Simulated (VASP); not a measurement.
# GW on MgO (Periclase)

Aim: the quasiparticle gap of MgO (Periclase), and what it costs to get it. The cell is of the rock-salt type, one of the forms listed for this formula. The start is a cell from a database of measured crystal structures.

Main program and level: VASP 6.6.1; PBE; plane waves and PAW (Mg_GW, O_GW), in the first sound run; inputs show where later runs differ.

Experimental background.

For MgO, rocksalt (bulk crystal), “Electronic structure of alkaline earth and post-transition metal oxides” (2009, arxiv:0908.1581) quotes earlier work: band gap (literature experimental gap) 7.83 eV [Literature value based on experiment; other listed experimental values range from 7.7 to …].

Report form: the programs' logs are mostly left out.

The database entry behind the starting cell differs from later determinations by our own check (about 0.1 % long), so it need not match the best structure at ambient conditions.

**1. Set-up**

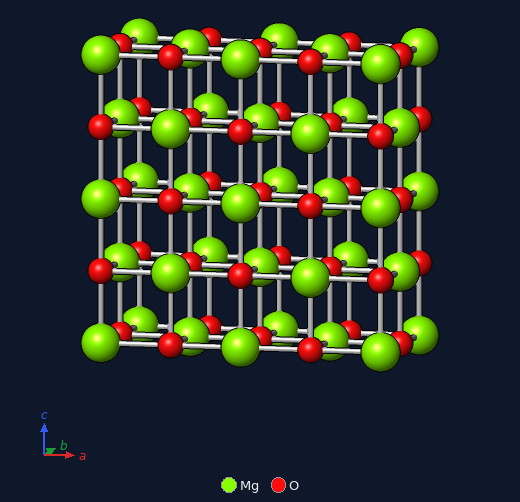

The starting structure, seen slightly off an axis (magnesium green, oxygen red). 2×1×2 cells are drawn. This picture shows the conventional cell, with its axes. Some periodic images of atoms are drawn too.

As a file:

```xyz
2
Lattice="0.0000 2.1085 2.1085 2.1085 0.0000 2.1085 2.1085 2.1085 0.0000" Properties=species:S:1:pos:R:3 pbc="T T T"
Mg    0.0000    0.0000    0.0000
O     2.1085    2.1085    2.1085
```

**2. Ground state**

The orbitals come from a self-consistent PBE run with a tight EDIFF and a narrow smearing. KPOINTS_OPT adds the bands along a path, which shows whether the mesh holds the band edges.

File INCAR:

```
SYSTEM = MgO
PREC = Accurate
ENCUT = 440
EDIFF = 1E-08
NELM = 100
ISMEAR = 0
SIGMA = 0.01
LREAL = .FALSE.
ALGO = Normal
GGA = PE
NBANDS = 10
LORBIT = 11
LWAVE = .TRUE.
LCHARG = .FALSE.
KPAR = 8
```

File POSCAR:

```
MgO
1.0
    0.0000000000      2.1085000000      2.1085000000
    2.1085000000      0.0000000000      2.1085000000
    2.1085000000      2.1085000000      0.0000000000
Mg O
1 1
Direct
    0.0000000000      0.0000000000      0.0000000000
    0.5000000000      0.5000000000      0.5000000000
```

File KPOINTS:

```
Automatic mesh
0
Gamma
4 4 4
0 0 0
```

File KPOINTS_OPT:

```
Line mode
12
Line-mode
Reciprocal
  0.00000000   0.00000000   0.00000000 GAMMA
  0.50000000   0.00000000   0.50000000 X

  0.50000000   0.00000000   0.50000000 X
  0.50000000   0.25000000   0.75000000 W

  0.50000000   0.25000000   0.75000000 W
  0.37500000   0.37500000   0.75000000 K

  0.37500000   0.37500000   0.75000000 K
  0.00000000   0.00000000   0.00000000 GAMMA

  0.00000000   0.00000000   0.00000000 GAMMA
  0.50000000   0.50000000   0.50000000 L

  0.50000000   0.50000000   0.50000000 L
  0.62500000   0.25000000   0.62500000 U

  0.62500000   0.25000000   0.62500000 U
  0.50000000   0.25000000   0.75000000 W

  0.50000000   0.25000000   0.75000000 W
  0.50000000   0.50000000   0.50000000 L

  0.50000000   0.50000000   0.50000000 L
  0.37500000   0.37500000   0.75000000 K

  0.62500000   0.25000000   0.62500000 U
  0.50000000   0.00000000   0.50000000 X
```

The projector-augmented-wave data sets are Mg_GW and O_GW (PBE family, release 64).

Launch:

```
mpirun -np 8 vasp_std
```

It took 4.4 s on 8 MPI ranks of AMD EPYC 7R43, shared host; peak memory 0.7 GiB.

This step gave:

* free energy (TOTEN): -11.91 eV
* Fermi energy: 3.302 eV
* pressure: -0.2627 GPa
* least gap on mesh and path: 4.683 eV
* least direct gap on mesh and path: 4.683 eV

The highest empty bands on the path are converged less tightly, to about 0.1 eV. Electronic bands along the path, in eV, zero at the valence-band top; v1 is the highest filled band, c1 the lowest empty one:

| point | v3 | v2 | v1 | c1 | c2 |
| --- | --- | --- | --- | --- | --- |
| Γ | 0.00 | 0.00 | 0.00 | 4.68 | 15.78 |
| X | -4.07 | -1.34 | -1.34 | 9.11 | 9.91 |
| W | -2.95 | -2.95 | -1.76 | 11.62 | 11.62 |
| K | -3.48 | -2.70 | -1.14 | 10.07 | 11.72 |
| Γ | 0.00 | 0.00 | 0.00 | 4.68 | 15.78 |
| L | -4.61 | -0.65 | -0.65 | 7.87 | 12.56 |
| U | -3.48 | -2.70 | -1.14 | 10.07 | 11.72 |
| W | -2.95 | -2.95 | -1.76 | 11.62 | 11.62 |
| L | -4.61 | -0.65 | -0.65 | 7.87 | 12.56 |
| K | -3.48 | -2.70 | -1.14 | 10.07 | 11.72 |
| jump to U | -3.48 | -2.70 | -1.14 | 10.07 | 11.72 |
| X | -4.07 | -1.34 | -1.34 | 9.11 | 9.91 |

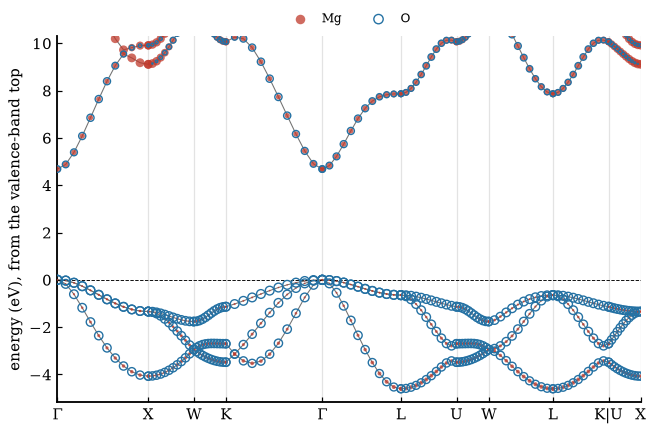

Electronic bands along the path; dots are coloured as in the legend, and their area grows with the weight.

The cell has a gap of 4.68 eV on mesh and path.

**3. Empty bands, functional PBE**

The next step needs empty bands that the ground-state run didn't converge, so the Hamiltonian is diagonalised exactly for NBANDS bands, in a single step. LOPTICS writes the k-derivatives of the orbitals (WAVEDER), which give the long-wavelength limit of the screening.

File INCAR:

```
SYSTEM = MgO
PREC = Accurate
ENCUT = 440
ISMEAR = 0
SIGMA = 0.01
LREAL = .FALSE.
GGA = PE
NBANDS = 128
ALGO = Exact
NELM = 1
LWAVE = .TRUE.
LCHARG = .FALSE.
LOPTICS = .TRUE.
NEDOS = 1000
CSHIFT = 0.1
```

POSCAR is that of step 2.

KPOINTS is that of step 2.

Launch:

```
mpirun -np 8 vasp_std
```

It took 2 s on 8 MPI ranks; peak memory 0.63 GiB.

WAVECAR now holds 128 bands for 8 electrons. Its independent-particle dielectric tensor has xx, yy, zz = 3.4, 3.4, 3.4 on this mesh, which isn't tested for convergence in mesh or bands and lacks local fields.

**4. evGW0**

This step: evGW0 on PBE; plane waves and PAW (Mg_GW, O_GW) (VASP 6.6.1).

The lowest NBANDSGW levels in G are updated for four passes while W stays fixed, so the result depends less on the starting levels.

File INCAR:

```
SYSTEM = MgO
PREC = Accurate
ENCUT = 440
ISMEAR = 0
SIGMA = 0.01
LREAL = .FALSE.
GGA = PE
NBANDS = 128
ALGO = EVGW0
NELMGW = 4
ENCUTGW = 200
NOMEGA = 64
PRECFOCK = Fast
NBANDSGW = 16
LWAVE = .FALSE.
LCHARG = .FALSE.
```

POSCAR is that of step 3.

KPOINTS is that of step 3.

Launch:

```
mpirun -np 8 vasp_std
```

Wall time 45 s (8 MPI ranks); peak memory 0.88 GiB; 5.9 min of CPU time.

Numbers from this step:

* quasiparticle gap on the mesh: 7.791 eV
* smallest direct quasiparticle gap on the mesh: 7.791 eV
* gap of the starting orbitals on the mesh: 4.683 eV

QP gap by iteration, by row:

| iteration | gap (eV) | direct gap (eV) |
| --- | --- | --- |
| 1 | 7.307 | 7.307 |
| 2 | 7.707 | 7.707 |
| 3 | 7.777 | 7.777 |
| 4 | 7.791 | 7.791 |

GW takes the gap from 4.683 to 7.791 eV. The last pass still moved it by +14 meV. The value holds for 128 bands, ENCUTGW = 200 eV and this mesh, and isn't shown to be converged in them.

**5. evGW**

This step: evGW on PBE; plane waves and PAW (Mg_GW, O_GW) (VASP 6.6.1).

The levels are updated in both G and W; wider gaps weaken the screening and open the gap further.

INCAR: that of step 4 with these lines changed.

```diff
@@ -8,3 +8,3 @@
 NBANDS = 128
-ALGO = EVGW0
+ALGO = EVGW
 NELMGW = 4
```

POSCAR is that of step 4.

KPOINTS is that of step 4.

Launch:

```
mpirun -np 8 vasp_std
```

It took 49 s on 8 MPI ranks; peak memory 0.92 GiB.

This step gave:

```yaml
quasiparticle_gap_on_the_mesh: 8.547 eV
smallest_direct_quasiparticle_gap_on_the_mesh: 8.547 eV
```

QP gap by iteration, by row:

| iteration | gap (eV) | direct gap (eV) |
| --- | --- | --- |
| 1 | 7.307 | 7.307 |
| 2 | 8.198 | 8.198 |
| 3 | 8.476 | 8.476 |
| 4 | 8.547 | 8.547 |

GW takes the gap from 4.683 to 8.547 eV. That is +756 meV against evGW0 on PBE. The last pass still moved it by +71 meV. The value holds for 128 bands, ENCUTGW = 200 eV and this mesh, and isn't shown to be converged in them.

**6. QPGW0**

This step: QPGW0 on PBE; plane waves and PAW (Mg_GW, O_GW) (VASP 6.6.1).

Here the orbitals are updated too, by diagonalising a Hermitian self-energy in the bands up to NBANDSGW.

INCAR: that of step 5 with these lines changed.

```diff
@@ -8,3 +8,3 @@
 NBANDS = 128
-ALGO = EVGW
+ALGO = QPGW0
 NELMGW = 4
@@ -13,3 +13,3 @@
 PRECFOCK = Fast
-NBANDSGW = 16
+NBANDSGW = 24
 LWAVE = .FALSE.
```

POSCAR is that of step 5.

KPOINTS is that of step 5.

Launch:

```
mpirun -np 8 vasp_std
```

It took 3.6 min on 8 MPI ranks; peak memory 1.2 GiB.

Numbers from this step:

| Item | Value |
| --- | --- |
| quasiparticle gap on the mesh | 8.403 eV |
| smallest direct quasiparticle gap on the mesh | 8.403 eV |

QP gap by iteration, by row:

| iteration | gap (eV) | direct gap (eV) |
| --- | --- | --- |
| 1 | 7.346 | 7.346 |
| 2 | 7.999 | 7.999 |
| 3 | 8.269 | 8.269 |
| 4 | 8.403 | 8.403 |

GW takes the gap from 4.683 to 8.403 eV. That is +612 meV against evGW0 on PBE. The last pass still moved it by +134 meV. The value holds for 128 bands, ENCUTGW = 200 eV and this mesh, and isn't shown to be converged in them.

**7. Orbitals for another starting point**

This step: PBE; plane waves and PAW (Mg_GW, O_GW) (VASP 6.6.1).

A hybrid converges faster from good orbitals, so a cheap PBE run writes WAVECAR first.

File INCAR:

```
SYSTEM = MgO
PREC = Accurate
ENCUT = 440
EDIFF = 1E-05
NELM = 100
ISMEAR = 0
SIGMA = 0.01
LREAL = .FALSE.
ALGO = Normal
GGA = PE
NBANDS = 10
LORBIT = 11
LWAVE = .TRUE.
LCHARG = .FALSE.
KPAR = 8
```

POSCAR is that of step 6.

KPOINTS is that of step 6.

Launch:

```
mpirun -np 8 vasp_std
```

It took 2.2 s on 8 MPI ranks; peak memory 0.62 GiB.

The gap is read on the k-mesh alone, so it is an upper bound where the band edges lie off the mesh.

A gap read on the k-mesh alone can miss the band edges.

Numbers from this step:

* Fermi energy: 3.303 eV
* pressure: -0.3233 GPa
* gap on the k-mesh: 4.683 eV
* least direct gap on the k-mesh: 4.683 eV

**8. Another starting point**

This step: HSE06; plane waves and PAW (Mg_GW, O_GW) (VASP 6.6.1).

To see how much the result owes to its start, the ground state is made again with HSE06. EDIFF is tight for accurate orbitals, and a narrow smearing avoids fractional occupations.

File INCAR:

```
SYSTEM = MgO
PREC = Accurate
ENCUT = 440
EDIFF = 1E-08
NELM = 100
ISMEAR = 0
SIGMA = 0.01
LREAL = .FALSE.
ALGO = Normal
LHFCALC = .TRUE.
AEXX = 0.25
GGA = PE
HFSCREEN = 0.2
LASPH = .TRUE.
NBANDS = 10
PRECFOCK = Fast
LORBIT = 11
LWAVE = .TRUE.
LCHARG = .FALSE.
KPAR = 8
```

POSCAR is that of step 7.

KPOINTS is that of step 7.

The WAVECAR or CHGCAR of an earlier step is read.

Launch:

```
mpirun -np 8 vasp_std
```

Elapsed: 19 s, on 8 MPI ranks; peak memory 1.4 GiB.

The k-mesh is coarse for exact exchange; levels may shift by about 0.1 eV on a finer one. The PAW data sets were made with PBE, which is usual practice but a small mismatch for other functionals.

Numbers from this step:

```
free energy (TOTEN)            : -14.25 eV
Fermi energy                   : 1.988 eV
gap on the k-mesh              : 6.446 eV
least direct gap on the k-mesh : 6.446 eV
```

**9. Empty bands, functional HSE06**

ALGO = Exact makes the empty bands from the converged ground state in one step. LOPTICS writes the k-derivatives of the orbitals (WAVEDER), which give the long-wavelength limit of the screening.

File INCAR:

```
SYSTEM = MgO
PREC = Accurate
ENCUT = 440
ISMEAR = 0
SIGMA = 0.01
LREAL = .FALSE.
LHFCALC = .TRUE.
AEXX = 0.25
GGA = PE
HFSCREEN = 0.2
LASPH = .TRUE.
NBANDS = 128
PRECFOCK = Fast
ALGO = Exact
NELM = 1
LWAVE = .TRUE.
LCHARG = .FALSE.
LOPTICS = .TRUE.
NEDOS = 1000
CSHIFT = 0.1
```

POSCAR is that of step 8.

KPOINTS is that of step 8.

The WAVECAR or CHGCAR of an earlier step is read.

Launch:

```
mpirun -np 8 vasp_std
```

Elapsed: 52 s, on 8 MPI ranks; peak memory 1.5 GiB; 6.7 min of CPU time.

**10. G0W0**

This step: G0W0 on HSE06; plane waves and PAW (Mg_GW, O_GW) (VASP 6.6.1).

G0W0 keeps orbitals and screening fixed and shifts each of the lowest NBANDSGW levels once.

File INCAR:

```
SYSTEM = MgO
PREC = Accurate
ENCUT = 440
ISMEAR = 0
SIGMA = 0.01
LREAL = .FALSE.
LHFCALC = .TRUE.
AEXX = 0.25
GGA = PE
HFSCREEN = 0.2
LASPH = .TRUE.
NBANDS = 128
PRECFOCK = Fast
ALGO = EVGW0
NELMGW = 1
ENCUTGW = 200
NOMEGA = 64
NBANDSGW = 16
LWAVE = .FALSE.
LCHARG = .FALSE.
```

POSCAR is that of step 9.

KPOINTS is that of step 9.

The WAVECAR or CHGCAR of an earlier step is read.

Launch:

```
mpirun -np 8 vasp_std
```

The job ended after 26 s (8 MPI ranks; peak memory 1.6 GiB; 3.2 min of CPU time).

Numbers from this step:

| Property | Result |
| --- | --- |
| quasiparticle gap on the mesh | 8.174 eV |
| smallest direct quasiparticle gap on the mesh | 8.174 eV |
| gap of the starting orbitals on the mesh | 6.446 eV |

GW takes the gap from 6.446 to 8.174 eV. That is +867 meV against the one-shot pass on PBE. The value holds for 128 bands, ENCUTGW = 200 eV and this mesh, and isn't shown to be converged in them.

**11. Summary**

This step: GW series: evGW0 on PBE, evGW on PBE, QPGW0 on PBE, G0W0 on HSE06; plane waves and PAW (VASP 6.6.1).

Derived from the runs above.

Cost is wall time times ranks on a shared host, with the step that makes the empty bands. GW runs:

| level | bands | ENCUTGW (eV) | NOMEGA | k mesh | starting gap (eV) | quasiparticle gap (eV) | direct gap (eV) | cost (core minutes) |
| --- | --- | --- | --- | --- | --- | --- | --- | --- |
| evGW0 on PBE | 128 | 200 | 64 | 4x4x4 | 4.683 | 7.791 | 7.791 | 6.27 |
| evGW on PBE | 128 | 200 | 64 | 4x4x4 | 4.683 | 8.547 | 8.547 | 6.8 |
| QPGW0 on PBE | 128 | 200 | 64 | 4x4x4 | 4.683 | 8.403 | 8.403 | 28.68 |
| G0W0 on HSE06 | 128 | 200 | 64 | 4x4x4 | 6.446 | 8.174 | 8.174 | 10.4 |

**12. What came out**

| Property | Result |
| --- | --- |
| evGW0 on PBE, 128 bands, ENCUTGW 200 eV, NOMEGA 64, mesh 4×4×4 | 4.683 → 7.791 eV |
| evGW on PBE, 128 bands, ENCUTGW 200 eV, NOMEGA 64, mesh 4×4×4 | 4.683 → 8.547 eV |
| QPGW0 on PBE, 128 bands, ENCUTGW 200 eV, NOMEGA 64, mesh 4×4×4 | 4.683 → 8.403 eV |
| G0W0 on HSE06, 128 bands, ENCUTGW 200 eV, NOMEGA 64, mesh 4×4×4 | 6.446 → 8.174 eV |

**Reading.** evGW0 gives a quasiparticle gap of 7.791 eV on the mesh, 3.11 eV over the PBE gap on the same mesh. On mesh and path the starting valence top lies at Γ and the conduction bottom at Γ, so the starting gap is direct. Both points lie on the GW mesh. Over the final values of the levels run here the gap spans 7.79 to 8.55 eV. In evGW0 the first pass, which is the one-shot result, gives 7.307 eV and pass 4 gives 7.791 eV; the last pass changed the gap by +14 meV, so more passes would move it further. In evGW the first pass, which is the one-shot result, gives 7.307 eV and pass 4 gives 8.547 eV; the last pass changed the gap by +71 meV, so more passes would move it further. In QPGW0 the first pass gives 7.346 eV and pass 4 gives 8.403 eV; the last pass changed the gap by +134 meV, so more passes would move it further. One-shot gaps: 7.307 eV from PBE and 8.174 eV from HSE06. The starting gaps span 1.76 eV and the one-shot gaps 0.87 eV. Bands, response cutoff and mesh weren't tested for convergence. On a mesh this coarse the value is a test of cost more than a converged gap. Not tabulated here, as repeats of values shown or as unfit to read for their mesh, reference level or band range: eps2 curves (empty bands); eps1 curves and static values (empty bands); gaps (empty bands).

Calculation against experiment:

```
                 quantity  measured              PBE     evGW0 on PBE      evGW on PBE     QPGW0 on PBE            HSE06    G0W0 on HSE06
band gap (least gap) (eV)      7.83  4.68 (-3.15 eV)  7.79 (-0.04 eV)  8.55 (+0.72 eV)  8.40 (+0.57 eV)  6.45 (-1.38 eV)  8.17 (+0.34 eV)
```

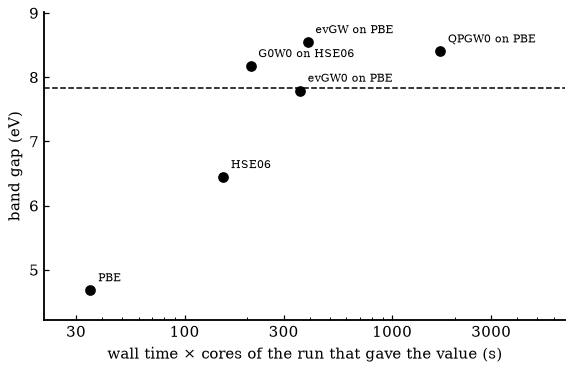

The band gap by level, against the cost of each run; the dashed line is the measured value.

Measured values from arxiv:0908.1581 (2009).

How well it matches: The band gap is off by -0.04 eV at evGW0 on PBE: good agreement. Zero-point and thermal motion shift the measured gap. No cell relaxation is part of this session.

[Lines on the potential files, build, host, timing and source positions are cut from VASP's logs without a mark.]

[Logs are printed without paths, hosts, clocks, repeated set-up lines and the standing remarks that a program may print on its own settings, such as how far it seeks lower states.]

[Hosts, paths, dates, database ids (printed as entryN), source tags and the programs' standing remarks are cut or masked in the printed files.]

[Pressures printed for these runs are not shown converged in the cutoff: they can be off by several GPa and have the wrong sign.]

[In band tables of VASP the shares of atoms and orbitals are scaled to a sum of 1 inside the atoms' spheres.]
